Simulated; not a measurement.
# CdAg (Pm-3m): a soft mode frozen in, part 3 of 3

Which phase does CdAg (Pm-3m) fall into along its unstable mode, and how much energy does it gain?

DFT PBEsol, scalar-relativistic, plane waves, PAW; PAW set soft_1.

So far. Step 5 (Energy along the mode, all amplitudes (two of the runs …): The lowest of the steps tried is at 0.08 Å, 0.254 meV/atom below the parent; the bottom of the well need not coincide with a step. Step 7 (The new phase in its own primitive cell): The largest force component left is 0.46 meV/Å and the pressure is 0.003 GPa, within the tolerances set. The cell now holds 18.08 Å³/atom. The relaxed cell has a, b, c = 4.786, 3.057, 4.944 Å (conventional setting).

### 8. Modes of the new phase, k-mesh 10×14×8

A relaxed structure may still be a saddle point, so its zone-centre modes are computed. No field response is asked, since the mesh shows no gap.

input.yaml reads:

```yaml
crystal:
  lattice:
    - [4.7856126548, 0.0, 0.0]
    - [0.0, 3.0565031004, 0.0]
    - [0.0, 0.0, 4.9441174226]
  atoms:
    - { symbol: Cd, position: [0.75, 0.5, 0.1916768253] }
    - { symbol: Cd, position: [0.25, 0.5, 0.8083231747] }
    - { symbol: Ag, position: [0.25, 0.0, 0.3142282087] }
    - { symbol: Ag, position: [0.75, 0.0, 0.6857717913] }
kpoints:
  mp_grid: { grid: [10, 14, 8] }
hamiltonian:
  xc: pbesol
  pseudopotentials: { kind: paw, paw: { folder: soft_1 }, xc_functional: pbe }
scf:
  occupations: { method: methfessel_paxton, width: 0.2 }
output:
  eigenvalues: true
phonons:
  method: dfpt
```

The run is started by

```
$ dft run input.yaml --threads 4 --pin off --max-ram 10240MiB --backend cpu --events-out ev --progress --plain --runs-dir out
```

Numbers of over 12 decimals in the logs are rounded to 6 here.

The log of the run:

```text
zone centre: on kpoints.mp_grid the ground state, and the responses unless they are solved on pairs of k-points, stand on 240 of the mesh's 1120 k-points, reduced under 4 symmetry operations, with k and −k counted as one. Each operation leaves every solved displacement unchanged or reverses it
[...]
Crystal: 4 atoms, lattice volume = 72.319 Å³
Basis set: ecut = 420 eV, 1413 PW (Γ), exchange–correlation on 64×48×72 points (8 copies of the dense FFT grid, shifted against one another)
Bands: 47, of which v1, the nominal top of the filled ones, is band 39 counted from 1 (38 counted from 0)
Symmetry: 8 space group operations
k-points: 240 of 1120 (irreducible under 4 space group operations, time reversal used)
[...]
SCF iter   1: F=—  HF=-31414.975114 eV  |F-HF|=—  |Δ(HF+E_count)|=         —  Δρ=9.38e-2  dr2=7.60e0  ethr=3.10e-3  ⟨swp⟩=5.8  Hψ=36303  notcnv=0  defer=63
[...]
SCF iter  13: F=-31413.204361 eV  HF=-31413.204361 eV  |F-HF|=3.64e-12  |Δ(HF+E_count)|=  1.09e-11  S|Δr|=    0.00e0  Δρ=2.52e-8  dr2=5.40e-13  ethr=1.00e-12  ⟨swp⟩=5.0  Hψ=39116  notcnv=0
SCF 1 converged in 13 iterations: F = -31413.204361 eV  dr2 = 5.40e-13
[...]
DFPT response loops at Γ: preconditioner auto → Kerker (q_TF=auto, 2.763 Å⁻¹) (partly filled bands, converged f_vac=0.000); β = 1.00, the filter's whole step (`scf.mixing.beta` (0.50) is not read by the response loops under this deck's `scf.mixing.preconditioner`; to damp them name `kerker` or `kerker_dos`, under which they read `scf.mixing.beta`, and type it under 1.00, their step now; both keys bind the ground state too); Broyden in place of MSR1
SCF converged after 13 iterations
[...]
Free energy (F): -31413.204361 eV
[...]
Internal energy: -31413.205375 eV  (E = F + TS)
E sigma→0 (E₀):  -31413.204615 eV
Entropy (-TS):   0.001014 eV (0.253 meV/atom)
Fermi energy:    17.029210 eV
[...]
--- Band table (eV; the first three rows and the last of 240) ---
  k-point 0: bands = [... 35 lower, 12.8375, 12.9004, 15.2454, 15.4127, 17.2029, 18.2908, 21.8391, 21.8866, ... 4 higher]
  k-point 1: bands = [... 35 lower, 12.7992, 12.9037, 14.4667, 15.5113, 18.2135, 18.4546, 21.3442, 21.4255, ... 4 higher]
  k-point 2: bands = [... 35 lower, 12.7078, 12.9111, 13.2989, 16.1820, 18.3617, 19.8744, 20.4224, 20.9466, ... 4 higher]
  k-point 239: bands = [... 35 lower, 13.1524, 15.7879, 15.7879, 16.0172, 16.0172, 18.7768, 18.7768, 19.3662, ... 4 higher]
--- Phonons (Γ-DFPT): 6 representative perturbations + reference, on 240 of 1120 k-points (Σ response iterations 18) ---
  k mesh reduced under 4 symmetry operations, with k and −k counted as one. Each operation leaves every solved displacement unchanged or reverses it
  ASR residual: 4.106e-5 → 0.000e0 eV/Å²; symmetrization residual: 3.990e-5 eV/Å²
  ASR residual per site (eV/Å²): 2.22e-5 2.22e-5 4.11e-5 4.11e-5
  Γ frequencies (cm⁻¹): 0.00 0.00 0.00 54.37 59.31 82.29 85.28 112.98 127.02 139.21 156.87 161.64
  non-analytic LO–TO correction: not included (Born effective charges unavailable; polar crystals: no LO–TO splitting at Γ)
```

Run time: 84 s. Hardware: 4 threads of Intel Xeon Platinum 8488C (Sapphire Rapids), shared host; peak memory 2.2 GiB; 5.2 min of CPU time.

This step gave:

```yaml
sum_rule_residual_before_enforcement: 4.11e-5 eV/Å²
point_group: mmm
highest_optical_mode_at_the_zone_centre_no_lo_to_term: 161.6 cm⁻¹
lowest_optical_zone_centre_mode: 54.37 cm⁻¹
```

Patterns of degenerate modes are one choice out of their space. The modes at Γ (shares of kinetic energy by element, %):

```csv
mode,frequency (cm⁻¹),symmetry,Cd %,Ag %
1,0.0,acoustic,51,49
2,0.0,acoustic,51,49
3,0.0,acoustic,51,49
4,54.4,Ag,48,52
5,59.3,B2g,46,54
6,82.3,B3g,99,1
7,85.3,B3g,1,99
8,113.0,B2u,49,51
9,127.0,B3u,49,51
10,139.2,B1u,49,51
11,156.9,Ag,52,48
12,161.6,B2g,54,46
```

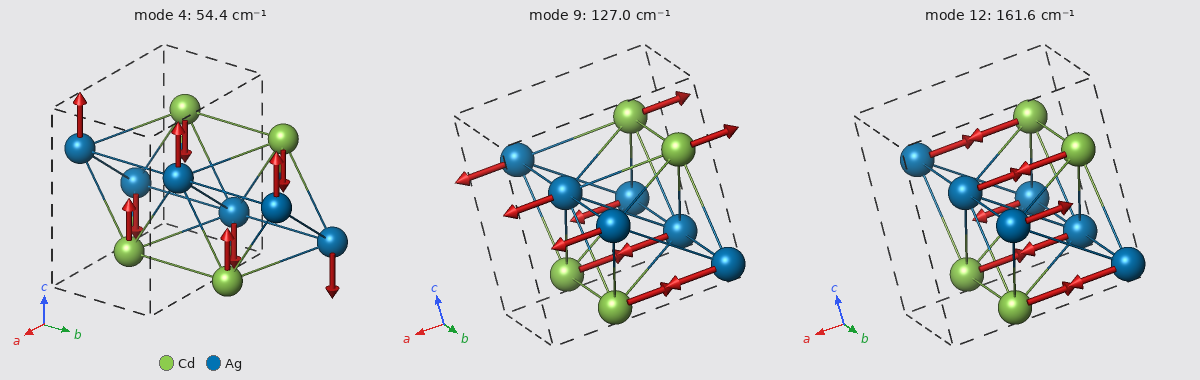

Displacement patterns of modes 4, 9 and 12 at Γ; arrows are exaggerated. 1×2×1 cells are drawn. Some periodic images of atoms are drawn too.

Before it was imposed, the acoustic sum rule was missed by 4.1e-5 eV/Å². Small misses are needed for a sound result but don't prove that mesh and cutoff are converged. The lowest optical mode is real, 54.4 cm⁻¹.

### 9. The phases reached

The phases reached along the modes that were followed are set side by side.

Energies are those of the first relaxation, on the mesh of the frozen mode; space group, volume and gap are those of the last relaxation. Phases, by row:

```
               mode frozen in  space group  energy from parent (meV/atom)  volume (Å³/atom)  gap on mesh (eV)  lowest zone-centre optical mode (cm⁻¹)  largest shift (Å)
                       parent        Pm-3m                              0             18.13                 0                                       –                  –
q = (0, -0.5, -0.5), 17i cm⁻¹         Pmma                          -7.69             18.08                 0                                    54.4              0.302
q = (0, -0.5, -0.5), 17i cm⁻¹         Cmmm                          -2.97             18.12                 0                                   -22.7              0.184
q = (0, -0.5, -0.5), 17i cm⁻¹         Pmma                          -7.69             18.08                 0                                    54.4              0.301
```

### 10. Results

| Quantity | Value |
| --- | --- |
| unstable mode of the parent | q = (0, -0.5, -0.5), 17i cm⁻¹ |
| depth at the lowest point sampled | 0.254 meV/atom |
| largest atomic shift at that point | 0.08 Å |
| space group reached (within 0.01 Å) | Pmma |
| energy gained over the parent (first relaxation, on the mesh of the frozen mode) | 7.69 meV/atom |
| volume per atom, phase reached | 18.1 Å³ |
| lowest optical zone-centre mode, phase reached | 54.4 cm⁻¹ |
| highest optical mode at the zone centre (no LO-TO term), phase reached | 162 cm⁻¹ |

In words: Along this mode the structure falls into Pmma, 7.69 meV/atom below the parent. At the parent's cell the well is 0.254 meV/atom deep on the steps tried, with its lowest point at a shift of 0.08 Å. Relaxing atoms and cell changes the gain by +7.44 meV/atom against the lowest step (energies at zero smearing). Most of the total comes from this relaxation. The new phase has no imaginary mode at the zone centre of its cell; other wavevectors were not checked. How so shallow a well moves with the k mesh was not tested. Of the 3 patterns followed to their end from this parent, this one reaches the lowest energy. Each path keeps the symmetry of its pattern, so a lower phase may lie along a pattern not tried. With no gap, or one that is small against the smearing, the frequencies hang on the k mesh and the smearing, most of all near Kohn anomalies. The phonon runs are without spin polarisation, although the cell has an odd electron count. The PAW files were made for PBE and serve the other functionals too. A phonon run warned that its eigensolver left some bands unconverged in a pass.

[Logs are printed without paths, hosts, clocks, repeated set-up lines and the standing remarks that a program may print on its own settings, such as how far it seeks lower states.]

[Hosts, paths, dates, database ids (printed as entryN), source tags and the programs' standing remarks are cut or masked in the printed files.]
